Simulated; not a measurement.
**C2H9BClN: a spread of methods and bases**

Aim: run C2H9BClN under a spread of inputs, and see what each costs and gives.

Program: an electronic-structure code, Gaussian basis. Level of theory: the settings change from run to run. These are calculated values, not measurements.

## (1) The relaxed structure

The geometry comes from an earlier relaxation with PBE0-D4 in a triple-zeta def2 set; it is a stationary point, not always the lowest conformer.

SMILES `C[B-](C)([NH3+])Cl`, 14 atoms, charge 0, spin multiplicity 1.

Atoms are counted from 1 here; the program's logs count them from 0.

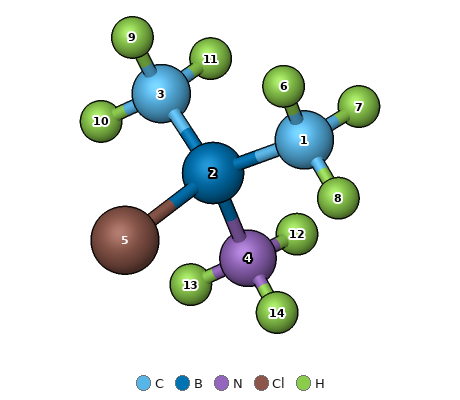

The geometry (colours as in the key); atoms are numbered from 1 in the order of the file.

## (2) HF/def2-mTZVPP

The input, in.yaml:

```yaml
crystal:
  periodic: [false, false, false]
  atoms:
    - {symbol: C, position_ang: [-1.468518, 0.372911, 0.359209]}
    - {symbol: B, position_ang: [0.041538, 0.341496, -0.162672]}
    - {symbol: C, position_ang: [1.190878, 0.326136, 0.947469]}
    - {symbol: N, position_ang: [0.217652, -1.019617, -1.066911]}
    - {symbol: Cl, position_ang: [0.353855, 1.672355, -1.468921]}
    - {symbol: H, position_ang: [-1.653390, 1.297234, 0.912198]}
    - {symbol: H, position_ang: [-1.686261, -0.452730, 1.049094]}
    - {symbol: H, position_ang: [-2.208426, 0.339200, -0.448316]}
    - {symbol: H, position_ang: [1.156000, 1.247629, 1.533965]}
    - {symbol: H, position_ang: [2.200712, 0.261996, 0.526972]}
    - {symbol: H, position_ang: [1.069813, -0.501436, 1.658459]}
    - {symbol: H, position_ang: [0.079632, -1.858685, -0.509984]}
    - {symbol: H, position_ang: [1.148863, -1.042067, -1.473412]}
    - {symbol: H, position_ang: [-0.455347, -1.013823, -1.828449]}
basis:
  gaussian: {orbitals: def2-mTZVPP}
hamiltonian: {xc: {name: HF}}
```

Run with:

```console
> dft run in.yaml --threads 4 --pin off --events-out ev --progress --plain --max-ram 10444MiB
```

Log:

```text
Functional definition: HF
  name "HF"
  cite "Fock, Z. Phys. 61, 126 (1930) doi:10.1007/BF01340294"
  parent pbe
  exchange = exact_x
  correlation = 0
1749 factors; their error is unknown
mean field evaluation 1: about -16860.1497 eV, gradient 3.9e1 eV
mean field evaluation 2: about -16863.5033 eV, gradient 1.5e1 eV
mean field evaluation 4: about -16864.0669 eV, gradient 9.0e-1 eV
mean field evaluation 8: about -16864.3468 eV, gradient 5.5e-1 eV
mean field -16864.34688694 eV, -619.7533170300 hartree, gradient 1.1e-5 eV, S^2 0.000000; 0 other end points of the search recorded, 0 dependent functions left out
reference -16864.34688694 eV, -619.7533170300 hartree; 25, 25 occupied and 128, 128 virtual orbitals, 1749 factors
Total energy: -16864.34688694 eV, -619.7533170300 hartree
```

Run time: 1.1 s. Hardware: 4 threads of Intel Xeon Platinum 8259CL at 2.50GHz, shared host; peak memory 0.3 GiB.

## (3) rPW86-PBE/6-31G*

This run has charge +1, multiplicity 2, restricted open-shell orbitals, atoms shaken by 0.15 Å, D3(BJ) with three-body dispersion, the search for lower states set to off.

The input, in.yaml:

```yaml
crystal:
  periodic: [false, false, false]
  atoms:
    - {symbol: C, position_ang: [-1.283230, 0.660115, 0.244282]}
    - {symbol: B, position_ang: [0.104437, 0.545786, -0.396535]}
    - {symbol: C, position_ang: [1.284636, 0.507516, 1.130672]}
    - {symbol: N, position_ang: [0.139765, -0.987385, -0.748627]}
    - {symbol: Cl, position_ang: [0.559185, 1.578752, -1.460957]}
    - {symbol: H, position_ang: [-1.553942, 1.433920, 1.278464]}
    - {symbol: H, position_ang: [-1.577358, -0.545641, 1.294397]}
    - {symbol: H, position_ang: [-2.210993, 0.346212, -0.471426]}
    - {symbol: H, position_ang: [1.003778, 1.112912, 1.462793]}
    - {symbol: H, position_ang: [2.457675, 0.339753, 0.641132]}
    - {symbol: H, position_ang: [1.029088, -0.768252, 1.334621]}
    - {symbol: H, position_ang: [-0.144659, -1.863906, -0.620386]}
    - {symbol: H, position_ang: [1.195858, -0.614670, -1.678004]}
    - {symbol: H, position_ang: [-0.145129, -0.857952, -1.665677]}
basis:
  gaussian: {orbitals: "6-31G*"}
total_charge: 1
magnetization: {spin_polarized: false, initial_magnetization: 1}
hamiltonian: {xc: {name: rPW86-PBE}, dispersion: d3bjatm}
scf: {lower_state_search: off}
output: {forces: true}
```

Launched as before.

Log:

```text
Functional definition: rPW86-PBE
  name "rPW86-PBE"
  cite "Murray, Lee & Langreth, J. Chem. Theory Comput. 5, 2754 (2009) doi:10.1021/ct900365q"
  cite "Perdew, Burke & Ernzerhof, Phys. Rev. Lett. 77, 3865 (1996) doi:10.1103/PhysRevLett.77.3865"
  parent pbe
  exchange = rpw86_x
  correlation = pbe_c
these checks for a lower state are left out or cut short: stability, starts, cluster_reference, orbital_swaps, neighbouring_geometries, increment
1290 factors; their error is unknown
mean field evaluation 1: about -16874.7422 eV, gradient 1.1e2 eV
mean field evaluation 2: about -16782.2590 eV, gradient 1.9e2 eV
mean field evaluation 4: about -16901.8207 eV, gradient 4.3e1 eV
mean field evaluation 8: about -16909.8297 eV, gradient 2.3e0 eV
mean field evaluation 16: about -16909.7792 eV, gradient 3.4e-1 eV
mean field evaluation 32: about -16909.7794 eV, gradient 8.4e-6 eV
mean field -16909.77941466 eV, -621.4229316285 hartree, gradient 8.4e-6 eV, S^2 0.750000; 0 other end points of the search recorded, 0 dependent functions left out
the calculation of the forces begins
reference -16909.77950130 eV, -621.4229348126 hartree; 25, 24 occupied and 72, 73 virtual orbitals, 1290 factors
Total energy: -16910.16222804 eV, -621.4369997607 hartree
Atom 0 at    -1.283230     0.660115     0.244282 Å, force    -5.036881    -1.327924     6.154962 eV/Å
Atom 1 at     0.104437     0.545786    -0.396535 Å, force    -3.394223    -5.486688     6.787351 eV/Å
Atom 2 at     1.284636     0.507516     1.130672 Å, force    16.650912   -35.077096   -18.210433 eV/Å
Atom 3 at     0.139765    -0.987385    -0.748627 Å, force     5.985912     6.741342    -4.605087 eV/Å
Atom 4 at     0.559185     1.578752    -1.460957 Å, force     3.141189     5.200973    -5.818957 eV/Å
Atom 5 at    -1.553942     1.433920     1.278464 Å, force     0.586759    -1.650631    -3.750170 eV/Å
Atom 6 at    -1.577358    -0.545641     1.294397 Å, force     0.970259     2.421853    -2.625774 eV/Å
Atom 7 at    -2.210993     0.346212    -0.471426 Å, force     1.901806     1.277081     1.579240 eV/Å
Atom 8 at     1.003778     1.112912     1.462793 Å, force   -13.328618    29.662930    17.162011 eV/Å
Atom 9 at     2.457675     0.339753     0.641132 Å, force    -3.287602     1.449570     1.483332 eV/Å
Atom 10 at     1.029088    -0.768252     1.334621 Å, force     0.303608     4.342262     0.377561 eV/Å
Atom 11 at    -0.144659    -1.863906    -0.620386 Å, force    -0.961364    -5.451150     2.121160 eV/Å
Atom 12 at     1.195858    -0.614670    -1.678004 Å, force    -0.580104    -2.201328     2.402659 eV/Å
Atom 13 at    -0.145129    -0.857952    -1.665677 Å, force    -2.951653     0.098805    -3.057855 eV/Å
Dipole moment:     0.144652    -0.808476    -0.126315 e Å
Checks for a lower state left out: stability, starts, cluster_reference, orbital_swaps, neighbouring_geometries, increment
```

It took 5.5 s on 4 threads of Intel Xeon Platinum 8259CL at 2.50GHz, shared host.

Largest force 42.887 eV/Å.

## (4) wB97X/def2-SVP

This run has atoms shaken by 0.08 Å, a grid of angular degree 23, finite nuclei, relativity set to none.

The input, in.yaml:

```yaml
crystal:
  periodic: [false, false, false]
  atoms:
    - {symbol: C, position_ang: [-1.516066, 0.367061, 0.373121]}
    - {symbol: B, position_ang: [-0.037230, 0.364301, -0.134809]}
    - {symbol: C, position_ang: [1.096021, 0.192438, 0.804202]}
    - {symbol: N, position_ang: [0.124437, -0.990172, -1.051676]}
    - {symbol: Cl, position_ang: [0.262159, 1.768525, -1.567893]}
    - {symbol: H, position_ang: [-1.690896, 1.311918, 0.957120]}
    - {symbol: H, position_ang: [-1.478006, -0.462778, 1.131723]}
    - {symbol: H, position_ang: [-2.181215, 0.289758, -0.604601]}
    - {symbol: H, position_ang: [1.086925, 1.047943, 1.675724]}
    - {symbol: H, position_ang: [2.239024, 0.202258, 0.505302]}
    - {symbol: H, position_ang: [1.128341, -0.487164, 1.677839]}
    - {symbol: H, position_ang: [0.074257, -1.842108, -0.562988]}
    - {symbol: H, position_ang: [1.065376, -0.931643, -1.438040]}
    - {symbol: H, position_ang: [-0.399000, -0.822975, -1.746259]}
basis:
  gaussian: {orbitals: def2-SVP, final_grid: {core_spheres: 8, valence_spheres: 7, degree: 23}, nuclear_model: gaussian}
hamiltonian: {xc: {name: wB97X}, pseudopotentials: {relativity: none}}
output: {forces: true}
```

Same command.

Log:

```text
Functional definition: wB97X
  name "wB97X"
  cite "Chai & Head-Gordon, J. Chem. Phys. 128, 084106 (2008) doi:10.1063/1.2834918"
  cite "Becke, J. Chem. Phys. 107, 8554 (1997) doi:10.1063/1.475007"
  parameter omega = 0.3/bohr
  parameter cx = 0.157706
  parameter cx1 = 0.726479
  parameter cx2 = 1.04760
  parameter cx3 = -5.70635
  parameter cx4 = 13.2794
  parameter css1 = -4.33879
  parameter css2 = 18.2308
  parameter css3 = -31.7430
  parameter css4 = 17.2901
  parameter cos1 = 2.37031
  parameter cos2 = -11.3995
  parameter cos3 = 6.58405
  parameter cos4 = -3.78132
  # The coefficients of nought are those of the uniform gas.
  exchange = spin_sum(e_x_unif_sr(omega)*poly(b97_u_x, 1 - cx, cx1, cx2, cx3, cx4)) + cx*exact_x_sr(omega)
      + exact_x_lr(omega)
  correlation = spin_sum(e_c_pw_same_spin*poly(b97_u_same, 1, css1, css2, css3, css4))
      + integral(e_c_pw_opposite_spin*poly(b97_u_opposite, 1, cos1, cos2, cos3, cos4))
1202 factors; integrals over basis functions are off by at most 1.4e-3 eV
348 factors; integrals over basis functions are off by at most 8.8e-6 eV
mean field evaluation 1: about -16896.5022 eV, gradient 4.8e1 eV
mean field evaluation 2: about -16899.2113 eV, gradient 3.5e1 eV
mean field evaluation 4: about -16901.8642 eV, gradient 1.3e0 eV
mean field evaluation 8: about -16902.0469 eV, gradient 7.3e-2 eV
mean field evaluation 16: about -16902.0469 eV, gradient 3.4e-5 eV
mean field -16902.04694349 eV, -621.1387685544 hartree, gradient 3.4e-5 eV, S^2 0.000000; 0 other end points of the search recorded, 0 dependent functions left out
the calculation of the forces begins
reference -16902.04690667 eV, -621.1387672013 hartree; 25, 25 occupied and 94, 94 virtual orbitals, 1202 factors
Total energy: -16902.04690667 eV, -621.1387672013 hartree
Atom 0 at    -1.516066     0.367061     0.373121 Å, force    -0.453251     0.540373    -0.538063 eV/Å
Atom 1 at    -0.037230     0.364301    -0.134809 Å, force    -0.985249     0.284555    -2.806435 eV/Å
Atom 2 at     1.096021     0.192438     0.804202 Å, force     5.472069     2.966486     6.059688 eV/Å
Atom 3 at     0.124437    -0.990172    -1.051676 Å, force     6.250348     0.600675     5.027405 eV/Å
Atom 4 at     0.262159     1.768525    -1.567893 Å, force    -0.098147    -1.061501     0.977759 eV/Å
Atom 5 at    -1.690896     1.311918     0.957120 Å, force    -0.271051    -0.611060    -0.633063 eV/Å
Atom 6 at    -1.478006    -0.462778     1.131723 Å, force    -1.049177     0.185188    -0.709525 eV/Å
Atom 7 at    -2.181215     0.289758    -0.604601 Å, force     0.627756    -0.092964     2.431685 eV/Å
Atom 8 at     1.086925     1.047943     1.675724 Å, force     0.062277    -0.830609    -2.426011 eV/Å
Atom 9 at     2.239024     0.202258     0.505302 Å, force    -2.186022     0.112060    -0.080256 eV/Å
Atom 10 at     1.128341    -0.487164     1.677839 Å, force    -0.742503    -1.299915    -0.789220 eV/Å
Atom 11 at     0.074257    -1.842108    -0.562988 Å, force    -0.778010    -1.494936     0.699512 eV/Å
Atom 12 at     1.065376    -0.931643    -1.438040 Å, force     0.266151     0.006246     0.085137 eV/Å
Atom 13 at    -0.399000    -0.822975    -1.746259 Å, force    -6.115192     0.695402    -7.298612 eV/Å
Dipole moment:     0.103866    -1.190507    -0.036639 e Å
```

It took 2.7 s on 4 threads of Intel Xeon Platinum 8259CL at 2.50GHz, shared host; peak memory 0.29 GiB.

Largest force 9.547 eV/Å, dipole 5.74 D.

## (5) B2PLYP/cc-pVDZ

This run has atoms shaken by 0.15 Å, a point charge of 2.00 e beside it, high accuracy, the search for lower states set to full.

The input, in.yaml:

```yaml
crystal:
  periodic: [false, false, false]
  atoms:
    - {symbol: C, position_ang: [-1.282870, 0.366965, 0.257460]}
    - {symbol: B, position_ang: [0.014726, 0.105854, -0.121239]}
    - {symbol: C, position_ang: [1.310575, 0.256189, 1.266847]}
    - {symbol: N, position_ang: [0.246239, -1.179665, -0.825199]}
    - {symbol: Cl, position_ang: [0.476200, 1.684695, -1.428570]}
    - {symbol: H, position_ang: [-1.658873, 1.234699, 0.969022]}
    - {symbol: H, position_ang: [-1.782417, -0.386315, 1.032458]}
    - {symbol: H, position_ang: [-2.216571, 0.485175, -0.444454]}
    - {symbol: H, position_ang: [1.065481, 1.283293, 1.630581]}
    - {symbol: H, position_ang: [2.184884, 0.295534, 0.497615]}
    - {symbol: H, position_ang: [1.152258, -0.319116, 1.596216]}
    - {symbol: H, position_ang: [-0.151909, -1.906503, -0.455930]}
    - {symbol: H, position_ang: [1.241266, -1.195349, -1.436502]}
    - {symbol: H, position_ang: [-0.767439, -0.857359, -1.650013]}
basis:
  gaussian: {orbitals: cc-pVDZ, point_charges: [{charge: 2.00, position_ang: [6.205, -0.630, -0.411]}]}
hamiltonian: {xc: {name: B2PLYP}}
accuracy: high
scf: {lower_state_search: full}
```

Same command.

Log:

```text
Functional definition: B2PLYP
  name "B2PLYP"
  cite "Grimme, J. Chem. Phys. 124, 034108 (2006) doi:10.1063/1.2148954"
  cite "Becke, Phys. Rev. A 38, 3098 (1988) doi:10.1103/PhysRevA.38.3098"
  cite "Lee, Yang & Parr, Phys. Rev. B 37, 785 (1988) doi:10.1103/PhysRevB.37.785"
  parameter a = 0.53
  parameter c = 0.27
  exchange = (1 - a)*b88_x + a*exact_x
  correlation = (1 - c)*lyp_c + c*(mp2_os + mp2_ss)
2948 factors; integrals over basis functions are off by at most 4.2e-9 eV
mean field evaluation 1: about -16874.1958 eV, gradient 6.1e1 eV
mean field evaluation 2: about -16874.8164 eV, gradient 6.1e1 eV
mean field evaluation 4: about -16884.1890 eV, gradient 5.4e0 eV
mean field evaluation 8: about -16884.2974 eV, gradient 6.1e-1 eV
mean field evaluation 16: about -16884.2986 eV, gradient 3.3e-4 eV
mean field -16884.29863167 eV, -620.4865301253 hartree, gradient 5.1e-8 eV, S^2 0.000000; 0 other end points of the search recorded, 0 dependent functions left out
9 core orbitals not correlated: weight in the atoms' cores, before any rotation towards them, 1.000 or more for the frozen orbitals, at most 0.000 for the correlated occupied ones
reference -16884.29866072 eV, -620.4865311929 hartree; 16, 16 occupied and 94, 94 virtual orbitals, 2948 factors
second order -24.38187662 eV of doubles, -0.00000000 eV of singles
Total energy: -16890.88176741 eV, -620.7284559015 hartree
```

It took 9.5 s on 4 threads of Intel Xeon Platinum 8259CL at 2.50GHz, shared host; peak memory 0.6 GiB.

## (6) B2GP-PLYP/ANO-RCC-VTZP

This run has density fitting with def2-universal-jkfit, a point charge of -1.00 e beside it.

The input, in.yaml:

```yaml
crystal:
  periodic: [false, false, false]
  atoms:
    - {symbol: C, position_ang: [-1.468518, 0.372911, 0.359209]}
    - {symbol: B, position_ang: [0.041538, 0.341496, -0.162672]}
    - {symbol: C, position_ang: [1.190878, 0.326136, 0.947469]}
    - {symbol: N, position_ang: [0.217652, -1.019617, -1.066911]}
    - {symbol: Cl, position_ang: [0.353855, 1.672355, -1.468921]}
    - {symbol: H, position_ang: [-1.653390, 1.297234, 0.912198]}
    - {symbol: H, position_ang: [-1.686261, -0.452730, 1.049094]}
    - {symbol: H, position_ang: [-2.208426, 0.339200, -0.448316]}
    - {symbol: H, position_ang: [1.156000, 1.247629, 1.533965]}
    - {symbol: H, position_ang: [2.200712, 0.261996, 0.526972]}
    - {symbol: H, position_ang: [1.069813, -0.501436, 1.658459]}
    - {symbol: H, position_ang: [0.079632, -1.858685, -0.509984]}
    - {symbol: H, position_ang: [1.148863, -1.042067, -1.473412]}
    - {symbol: H, position_ang: [-0.455347, -1.013823, -1.828449]}
basis:
  gaussian: {orbitals: ANO-RCC-VTZP, fitting: {mean_field: def2-universal-jkfit}, point_charges: [{charge: -1.00, position_ang: [6.412, -0.741, 0.870]}]}
hamiltonian: {xc: {name: B2GP-PLYP}}
```

Launched as before.

Log:

```text
Functional definition: B2GP-PLYP
  name "B2GP-PLYP"
  cite "Karton, Tarnopolsky, Lamère, Schatz & Martin, J. Phys. Chem. A 112, 12868 (2008) doi:10.1021/jp801805p"
  cite "Becke, Phys. Rev. A 38, 3098 (1988) doi:10.1103/PhysRevA.38.3098"
  cite "Lee, Yang & Parr, Phys. Rev. B 37, 785 (1988) doi:10.1103/PhysRevB.37.785"
  parameter a = 0.65
  parameter c = 0.36
  exchange = (1 - a)*b88_x + a*exact_x
  correlation = (1 - c)*lyp_c + c*(mp2_os + mp2_ss)
592 factors; integrals over basis functions are off by at most 9.1e-1 eV
mean field evaluation 1: about -16928.4481 eV, gradient 5.6e1 eV
mean field evaluation 2: about -16928.4459 eV, gradient 5.6e1 eV
mean field evaluation 4: about -16935.4694 eV, gradient 4.2e0 eV
mean field evaluation 8: about -16935.5198 eV, gradient 6.8e-2 eV
mean field evaluation 16: about -16935.5198 eV, gradient 5.0e-6 eV
mean field -16935.51978886 eV, -622.3688729332 hartree, gradient 4.9e-6 eV, S^2 0.000000; 0 other end points of the search recorded, 0 dependent functions left out
9 core orbitals not correlated: weight in the atoms' cores, before any rotation towards them, 1.000 or more for the frozen orbitals, at most 0.000 for the correlated occupied ones
reference -16935.51994446 eV, -622.3688786513 hartree; 16, 16 occupied and 255, 255 virtual orbitals, 592 factors
second order -28.19089538 eV of doubles, -0.00000000 eV of singles
Total energy: -16945.66866680 eV, -622.7418373181 hartree
Relativity: scalar
```

Wall time 11 s (4 threads of Intel Xeon Platinum 8259CL at 2.50GHz, shared host); peak memory 0.56 GiB.

## (7) r2SCAN0/aug-cc-pVDZ

Options: unrestricted orbitals, atoms shaken by 0.15 Å.

The input, in.yaml:

```yaml
crystal:
  periodic: [false, false, false]
  atoms:
    - {symbol: C, position_ang: [-1.338082, 0.130446, 0.527161]}
    - {symbol: B, position_ang: [-0.018233, 0.415129, -0.455737]}
    - {symbol: C, position_ang: [1.116466, 0.265442, 0.864804]}
    - {symbol: N, position_ang: [0.247096, -0.995021, -0.984084]}
    - {symbol: Cl, position_ang: [0.637260, 1.452819, -1.276114]}
    - {symbol: H, position_ang: [-1.907944, 1.472167, 0.671552]}
    - {symbol: H, position_ang: [-1.593451, -0.417664, 1.047494]}
    - {symbol: H, position_ang: [-2.116216, 0.343098, -0.765487]}
    - {symbol: H, position_ang: [1.288065, 1.182580, 1.694275]}
    - {symbol: H, position_ang: [2.398476, 0.218604, 0.496748]}
    - {symbol: H, position_ang: [0.960967, -0.513008, 1.770776]}
    - {symbol: H, position_ang: [0.071594, -1.537774, -0.692430]}
    - {symbol: H, position_ang: [1.039116, -1.203049, -1.669037]}
    - {symbol: H, position_ang: [-0.416656, -0.815676, -1.964322]}
basis:
  gaussian: {orbitals: aug-cc-pVDZ}
magnetization: {spin_polarized: true, initial_magnetization: 0}
hamiltonian: {xc: {name: r2SCAN0}}
output: {forces: true}
```

Launched as before.

Log:

```text
Functional definition: r2SCAN0
  name "r2SCAN0"
  cite "Bursch, Neugebauer, Ehlert & Grimme, J. Chem. Phys. 156, 134105 (2022) doi:10.1063/5.0086040"
  cite "Furness, Kaplan, Ning, Perdew & Sun, J. Phys. Chem. Lett. 11, 8208 (2020) doi:10.1021/acs.jpclett.0c02405"
  cite "Furness, Kaplan, Ning, Perdew & Sun, J. Phys. Chem. Lett. 11, 9248 (2020) doi:10.1021/acs.jpclett.0c03077"
  parent r2scan
  parameter a = 0.25
  parameter k0 = 0.174
  parameter k1 = 0.065
  parameter a1 = 4.9479
  exchange = (1 - a)*r2scan_x(k0 = k0, k1 = k1, a1 = a1) + a*exact_x
  correlation = r2scan_c
1953 factors; integrals over basis functions are off by at most 9.4e-4 eV
mean field evaluation 1: about -16864.9521 eV, gradient 7.0e1 eV
mean field evaluation 2: about -16783.1643 eV, gradient 1.3e2 eV
mean field evaluation 4: about -16888.2527 eV, gradient 9.1e0 eV
mean field evaluation 8: about -16888.6821 eV, gradient 6.5e-1 eV
mean field evaluation 16: about -16888.6842 eV, gradient 5.8e-5 eV
mean field -16888.68423412 eV, -620.6476980425 hartree, gradient 6.0e-5 eV, S^2 0.000000; 0 other end points of the search recorded, 0 dependent functions left out
the calculation of the forces begins
reference -16888.68427689 eV, -620.6476996145 hartree; 25, 25 occupied and 175, 175 virtual orbitals, 1953 factors
Total energy: -16888.68427689 eV, -620.6476996145 hartree
Atom 0 at    -1.338082     0.130446     0.527161 Å, force     4.761809    25.905760   -23.496890 eV/Å
Atom 1 at    -0.018233     0.415129    -0.455737 Å, force    -2.755961   -11.347207    14.929404 eV/Å
Atom 2 at     1.116466     0.265442     0.864804 Å, force     4.361086     0.767404     4.257863 eV/Å
Atom 3 at     0.247096    -0.995021    -0.984084 Å, force    16.990016    54.898430   -38.840175 eV/Å
Atom 4 at     0.637260     1.452819    -1.276114 Å, force     4.585497    11.882856    -9.889698 eV/Å
Atom 5 at    -1.907944     1.472167     0.671552 Å, force     1.959571    -4.336894     0.497707 eV/Å
Atom 6 at    -1.593451    -0.417664     1.047494 Å, force    -8.528451   -18.123788    16.739921 eV/Å
Atom 7 at    -2.116216     0.343098    -0.765487 Å, force     0.774501    -1.621248     3.260323 eV/Å
Atom 8 at     1.288065     1.182580     1.694275 Å, force    -0.928720    -1.549505    -2.612480 eV/Å
Atom 9 at     2.398476     0.218604     0.496748 Å, force    -3.613079    -0.344394     0.916673 eV/Å
Atom 10 at     0.960967    -0.513008     1.770776 Å, force     0.345990     0.750917    -2.300553 eV/Å
Atom 11 at     0.071594    -1.537774    -0.692430 Å, force   -18.793535   -56.129498    30.838594 eV/Å
Atom 12 at     1.039116    -1.203049    -1.669037 Å, force    -0.269673     0.714129     2.284775 eV/Å
Atom 13 at    -0.416656    -0.815676    -1.964322 Å, force     1.110948    -1.466962     3.414535 eV/Å
Dipole moment:    -0.004049    -0.790442    -0.572068 e Å
```

It took 16 s on 4 threads of Intel Xeon Platinum 8259CL at 2.50GHz, shared host; peak memory 0.94 GiB.

Largest force 69.362 eV/Å, dipole 4.69 D, ⟨S²⟩ 0.000.

[end of part 1 of 2]
